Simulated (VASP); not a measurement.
# A VASP study of LaCoPO (PBE + D3(BJ) + U): structure first, properties next

How well does PBE + D3(BJ) + U reproduce what experiment finds for LaCoPO? The cell is relaxed first, and properties follow on it. The steps: full relaxation (PBE + D3(BJ) + U), second relaxation, density, ELF and potential (PBE + D3(BJ) + U), band structure (PBE + D3(BJ) + U), density of states (PBE + D3(BJ) + U), zone-centre phonons (PBE + D3(BJ) + U), band structure (PBE + D3(BJ) + U), changed input and bands along the symmetry lines (PBE + D3(BJ) + U), changed input. The start is a computed cell from the Materials Project.

Program: VASP 6.6.1. Level of theory: PBE with D3(BJ), DFT+U (Co d 3 eV), spin-polarised from a ferromagnetic start; plane waves and PAW (La, Co, P, O). Results are calculated unless marked as measured.

**Measured values to reproduce.**

For LaCoPO, 1111-type tetragonal (loose powder from solid-state reaction), “Common effect of chemical and external pressures on the magnetic properties of RECoPO (RE = La, Pr)” (2012, arxiv:1212.5087) gives, by X-ray powder diffraction, Rietveld: lattice constant c 8.365 Å at 300 K [room temperature; the bracketed digit seems to be a further digit (8.3650), not an …]; moment of Co (ordered moment per Co) 0.3 ± 0.02 μB at 5 K [estimated from powder magnetization curves in applied field; weakly itinerant …].

### Step 1. The structure

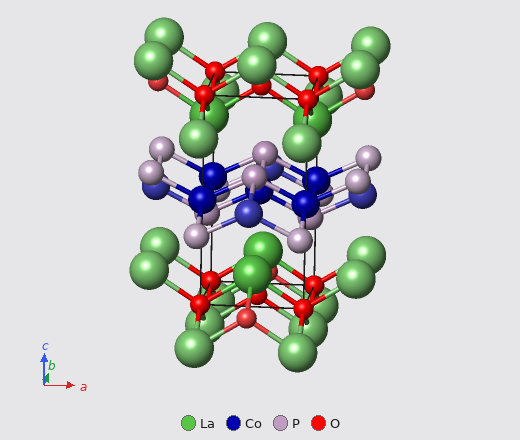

Start, viewed slightly off an axis; lanthanum green, cobalt blue, phosphorus pink, oxygen red. Some periodic images of atoms are drawn too.

### Step 2. Full relaxation (PBE + D3(BJ) + U)

The start need not lie at this functional's minimum. ISIF = 3 frees volume, shape and positions, and EDIFFG sets the threshold on forces and stress at which the search stops. PBE, the usual starting point, adds the gradient of the density. A dispersion term adds the long-range attraction that semilocal functionals lack. D3 with Becke-Johnson damping keeps a finite attraction at short range. A Hubbard U penalises fractional filling of the localised shell, which semilocal functionals favour.

Contents of INCAR:

```
SYSTEM = LaCoPO
PREC = Accurate
ENCUT = 520
EDIFF = 1E-06
NELM = 150
ISMEAR = 0
SIGMA = 0.05
LREAL = .FALSE.
ALGO = Normal
GGA = PE
IVDW = 12
NBANDS = 46
ISPIN = 2
MAGMOM = 0 0 2 2 0 0 0 0
LDAU = .TRUE.
LDAUTYPE = 2
LDAUL = -1 2 -1 -1
LDAUU = 0 3 0 0
LDAUJ = 0 0 0 0
LDAUPRINT = 1
LASPH = .TRUE.
LMAXMIX = 6
AMIX = 0.2
BMIX = 1E-04
AMIX_MAG = 0.8
BMIX_MAG = 1E-04
LORBIT = 11
LWAVE = .FALSE.
LCHARG = .FALSE.
KPAR = 4
IBRION = 2
NSW = 60
ISIF = 3
EDIFFG = -0.01
```

Contents of POSCAR:

```
LaCoPO
1.0
    3.9912560000      0.0000000000      0.0000000000
    0.0000000000      3.9912560000      0.0000000000
    0.0000000000      0.0000000000      8.2649260000
La Co P O
2 2 2 2
Direct
    0.0000000000      0.5000000000      0.8468680000
    0.5000000000      0.0000000000      0.1531320000
    0.5000000000      0.5000000000      0.5000000000
    0.0000000000      0.0000000000      0.5000000000
    0.5000000000      0.0000000000      0.6183690000
    0.0000000000      0.5000000000      0.3816310000
    0.0000000000      0.0000000000      0.0000000000
    0.5000000000      0.5000000000      0.0000000000
```

Contents of KPOINTS:

```
Automatic mesh
0
Gamma
5 5 3
0 0 0
```

The projector-augmented-wave data sets are La, Co, P and O (PBE family, release 64).

Launch:

```bash
mpirun -np 4 vasp_std
```

Log:

```text
[banner, memory and clock lines left out]
running    4 mpi-ranks, on    1 nodes
 distrk:  each k-point on    1 cores,    4 groups
 distr:  one band on    1 cores,    1 groups

 POSCAR found type information on POSCAR LaCoP O
 POSCAR found :  4 types and       8 ions
 LDA part: xc-table for (Slater+PW92), standard interpolation
 POSCAR, INCAR and KPOINTS ok, starting setup
 FFT: planning ... GRIDC
 FFT: planning ... GRID_SOFT
 FFT: planning ... GRID
 WAVECAR not read
 entering main loop
       N       E                     dE             d eps       ncg     rms          rms(c)
DAV:   1     0.652588876832E+03    0.65259E+03   -0.23274E+04  2288   0.197E+03
DAV:   2     0.116964550766E+03   -0.53562E+03   -0.47679E+03  2432   0.362E+02
DAV:   3    -0.378780534873E+02   -0.15484E+03   -0.14316E+03  2930   0.191E+02
DAV:   4    -0.619434561820E+02   -0.24065E+02   -0.23006E+02  3890   0.781E+01
DAV:   5    -0.636677118276E+02   -0.17243E+01   -0.17040E+01  4030   0.234E+01    0.276E+01
DAV:   6    -0.619900542660E+02    0.16777E+01   -0.14734E+02  3856   0.828E+01    0.323E+01
DAV:   7    -0.547055870571E+02    0.72845E+01   -0.41335E+01  3620   0.617E+01    0.105E+01
DAV:   8    -0.553982747688E+02   -0.69269E+00   -0.16072E+01  4016   0.201E+01    0.786E+00
DAV:   9    -0.553719390869E+02    0.26336E-01   -0.15071E+00  4064   0.848E+00    0.489E+00
DAV:  10    -0.553481647935E+02    0.23774E-01   -0.64069E-01  4160   0.649E+00    0.245E+00
DAV:  11    -0.553451950156E+02    0.29698E-02   -0.11625E-01  3688   0.275E+00    0.125E+00
DAV:  12    -0.553520987679E+02   -0.69038E-02   -0.30692E-02  3736   0.128E+00    0.408E-01
DAV:  13    -0.553534696014E+02   -0.13708E-02   -0.97886E-03  4000   0.693E-01    0.200E-01
DAV:  14    -0.553539480738E+02   -0.47847E-03   -0.24912E-03  3568   0.325E-01    0.124E-01
DAV:  15    -0.553540529437E+02   -0.10487E-03   -0.47607E-04  4016   0.160E-01    0.862E-02
DAV:  16    -0.553541297621E+02   -0.76818E-04   -0.18156E-04  4112   0.871E-02    0.427E-02
DAV:  17    -0.553541499081E+02   -0.20146E-04   -0.37353E-05  3272   0.384E-02    0.159E-02
DAV:  18    -0.553541545876E+02   -0.46795E-05   -0.14730E-05  3640   0.257E-02    0.772E-03
DAV:  19    -0.553541551957E+02   -0.60809E-06   -0.20129E-06  2400   0.124E-02
   1 F= -.58146426E+02 E0= -.58145867E+02  d E =-.581464E+02  mag=     1.3599
 curvature:   0.00 expect dE= 0.000E+00 dE for cont linesearch  0.000E+00
 trial: gam= 0.00000 g(F)=  0.105E-02 g(S)=  0.171E+00 ort = 0.000E+00 (trialstep = 0.100E+01)
 search vector abs. value=  0.173E+00
 bond charge predicted
       N       E                     dE             d eps       ncg     rms          rms(c)
DAV:   1    -0.567490878256E+02   -0.13949E+01   -0.33253E+01  2952   0.445E+01    0.106E+01
DAV:   2    -0.559177223465E+02    0.83137E+00   -0.85626E+00  3504   0.363E+01    0.550E+00
DAV:   3    -0.554011103020E+02    0.51661E+00   -0.16391E+00  3336   0.208E+01    0.355E+00
DAV:   4    -0.552666127545E+02    0.13450E+00   -0.20168E+00  3944   0.829E+00    0.206E+00
DAV:   5    -0.552036839274E+02    0.62929E-01   -0.30353E-01  4360   0.583E+00    0.973E-01
DAV:   6    -0.552162594767E+02   -0.12576E-01   -0.53785E-01  4120   0.365E+00    0.121E+00
DAV:   7    -0.551876109322E+02    0.28649E-01   -0.13702E-01  3904   0.227E+00    0.484E-01
DAV:   8    -0.551896021557E+02   -0.19912E-02   -0.40124E-02  3872   0.970E-01    0.354E-01
DAV:   9    -0.551893242150E+02    0.27794E-03   -0.36138E-03  3866   0.497E-01    0.243E-01
DAV:  10    -0.551889624335E+02    0.36178E-03   -0.11204E-03  4096   0.364E-01    0.611E-02
DAV:  11    -0.551890460651E+02   -0.83632E-04   -0.74649E-04  3632   0.130E-01    0.454E-02
DAV:  12    -0.551891094590E+02   -0.63394E-04   -0.26772E-04  4138   0.779E-02    0.641E-02
DAV:  13    -0.551890589828E+02    0.50476E-04   -0.11441E-04  3978   0.691E-02    0.387E-02
DAV:  14    -0.551890447493E+02    0.14233E-04   -0.75879E-05  3930   0.444E-02    0.163E-02
DAV:  15    -0.551890420507E+02    0.26986E-05   -0.10107E-05  4168   0.184E-02    0.912E-03
DAV:  16    -0.551890406822E+02    0.13685E-05   -0.70405E-06  3374   0.138E-02    0.255E-03
DAV:  17    -0.551890407950E+02   -0.11285E-06   -0.80993E-07  1566   0.741E-03
   2 F= -.58147059E+02 E0= -.58146561E+02  d E =-.633539E-03  mag=     1.3600
[... from here on, the cycles between the ionic steps are left out ...]
   3 F= -.58191236E+02 E0= -.58190710E+02  d E =-.448099E-01  mag=     1.3600
   4 F= -.58201625E+02 E0= -.58201132E+02  d E =-.103890E-01  mag=     1.3600
   5 F= -.58203199E+02 E0= -.58202722E+02  d E =-.119633E-01  mag=     1.3600
   6 F= -.58203212E+02 E0= -.58202737E+02  d E =-.119765E-01  mag=     1.3600
   7 F= -.58204481E+02 E0= -.58204012E+02  d E =-.126851E-02  mag=     1.3600
   8 F= -.58204681E+02 E0= -.58204217E+02  d E =-.146868E-02  mag=     1.3600
   9 F= -.58204684E+02 E0= -.58204220E+02  d E =-.147216E-02  mag=     1.3600
  10 F= -.58204685E+02 E0= -.58204220E+02  d E =-.147241E-02  mag=     1.3600
  11 F= -.58204633E+02 E0= -.58204167E+02  d E =-.142086E-02  mag=     1.3600
  12 F= -.58204683E+02 E0= -.58204218E+02  d E =-.147053E-02  mag=     1.3600
  13 F= -.58204683E+02 E0= -.58204220E+02  d E =-.258916E-06  mag=     1.3600
 trial-energy change:   -0.000000  1 .order   -0.000017   -0.000073    0.000040
 step:   0.4816(harm=  0.7208)  dis= 0.00021  next Energy=   -58.204697 (dE=-0.145E-04)
 bond charge predicted
       N       E                     dE             d eps       ncg     rms          rms(c)
DAV:   1    -0.553039989094E+02   -0.17904E-02   -0.39477E-03  3514   0.551E-01    0.104E-01
DAV:   2    -0.553038953541E+02    0.10356E-03   -0.84143E-04  3480   0.350E-01    0.550E-02
DAV:   3    -0.553038496943E+02    0.45660E-04   -0.16306E-04  3832   0.181E-01    0.367E-02
DAV:   4    -0.553038335333E+02    0.16161E-04   -0.18887E-04  3968   0.699E-02    0.179E-02
DAV:   5    -0.553038280339E+02    0.54994E-05   -0.38379E-05  4008   0.569E-02    0.104E-02
DAV:   6    -0.553038276482E+02    0.38565E-06   -0.37762E-05  4324   0.340E-02    0.106E-02
DAV:   7    -0.553038256808E+02    0.19675E-05   -0.55618E-06  3184   0.155E-02    0.656E-03
DAV:   8    -0.553038251148E+02    0.56596E-06   -0.21253E-06  2008   0.809E-03
  14 F= -.58204700E+02 E0= -.58204236E+02  d E =-.173174E-04  mag=     1.3600
 curvature:  -0.23 expect dE=-0.624E-05 dE for cont linesearch -0.179E-06
 trial: gam= 0.54511 g(F)=  0.213E-05 g(S)=  0.248E-04 ort =-0.722E-05 (trialstep = 0.986E+00)
 search vector abs. value=  0.392E-04
 reached required accuracy - stopping structural energy minimisation
```

Wall time 6.8 min (4 MPI ranks of Intel Xeon Platinum 8559C (Emerald Rapids), shared host); peak memory 1.5 GiB; 27 min of CPU time.

Lines that name or quote the potential files are left out of all logs, and their timing lines are given in words.

(Part 1 of 8 ends here.)

[Lines on the potential files, build, host, timing and source positions are cut from VASP's logs without a mark.]

[Logs are printed without paths, hosts, clocks, repeated set-up lines and the standing remarks that a program may print on its own settings, such as how far it seeks lower states.]

[Hosts, paths, dates, database ids (printed as entryN), source tags and the programs' standing remarks are cut or masked in the printed files.]

[A measured line is paired with the nearest computed mode of its activity, which favours agreement.]

[In band tables of VASP the shares of atoms and orbitals are scaled to a sum of 1 inside the atoms' spheres.]
